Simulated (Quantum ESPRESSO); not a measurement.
# The Cl K edge of CdCl₂ in polarised light

CdCl₂ (space group R3̄m, No. 166), a = 3.850 Å and c = 17.460 Å. Nearest to the absorbing atom are three Cd at 2.66 Å. Quantum ESPRESSO's XSpectra gave the spectrum, with LDA and dipole transitions into the empty bands. One of the 12 atoms of the repeated cell carries a full core hole. The lines are broadened by a Lorentzian of 0.4 eV half width that widens to 1.75 eV at 25 eV.

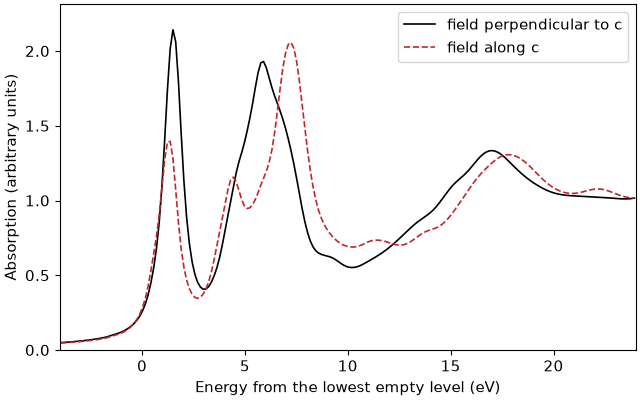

The highest maximum belongs to the field perpendicular to c, at 1.5 eV; the curve for the field along c peaks at 7.2 eV with 96 % of that height. At a K edge the field picks out the empty p states that point along it, so the difference shows how these are oriented. The curves are means over the equivalent atoms of the cell. The holes repeat every 7.3 Å, close enough that they may still act on each other.

Unless a measurement is named, the values are calculated.

Measured cost of the runs behind these results (LDA, CdCl2, cutoff 51 Ry), all on 8 MPI ranks of Arm Neoverse V2, shared host:

| program | run | atoms | k-mesh | core hole | wall time |
| --- | --- | --- | --- | --- | --- |
| Quantum ESPRESSO's pw.x | SCF | 3 | 8×8×8 | – | 24 s |
| Quantum ESPRESSO's pw.x | SCF | 12 | 3×3×3 | FCH | 26 s |
| Quantum ESPRESSO's xspectra.x | absorption spectrum | 12 | 4×4×4 | FCH | 88 s |

Each time is that of one step. Some steps read the files of earlier runs, which need not all be listed here.

[This study's Quantum ESPRESSO runs used version 7.5.]
